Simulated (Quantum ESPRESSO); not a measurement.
# Infrared lines of MgO

Periclase (MgO) in the cubic space group Fm3̄m; a = 4.163 Å. Zone-centre modes computed with LDA in Quantum ESPRESSO, at the computed lattice constants. Each line is drawn with a width of 6 cm⁻¹, chosen for the plot; the lines are those of transverse modes, and the longitudinal ones of polar modes lie higher.

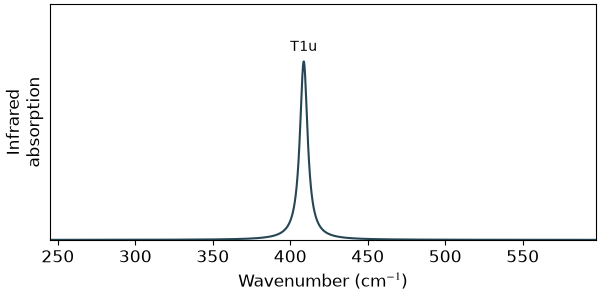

With two atoms in the primitive cell there are 3 optical modes. The two transverse ones lie at 408.7 cm⁻¹; the longitudinal one is lifted by its electric field.

Measured cost of this study's runs, whether or not they are used above (LDA, MgO, 2 atoms, k-mesh 12×12×12, cutoff 55 Ry), on shared hosts:

| program | run | hardware | wall time |
| --- | --- | --- | --- |
| Quantum ESPRESSO's pw.x | SCF | 4 MPI ranks of Arm Neoverse V2 | 3.8 s |
| Quantum ESPRESSO's ph.x | phonons by linear response | 4 MPI ranks of Arm Neoverse V2 | 63 s |
| Quantum ESPRESSO's dynmat.x | zone-centre modes, IR and Raman | 1 thread of Arm Neoverse V2 | 0.47 s |

Each time is that of one step. Some steps read the files of earlier runs, which need not all be listed here.

[This study's Quantum ESPRESSO runs used version 7.5.]
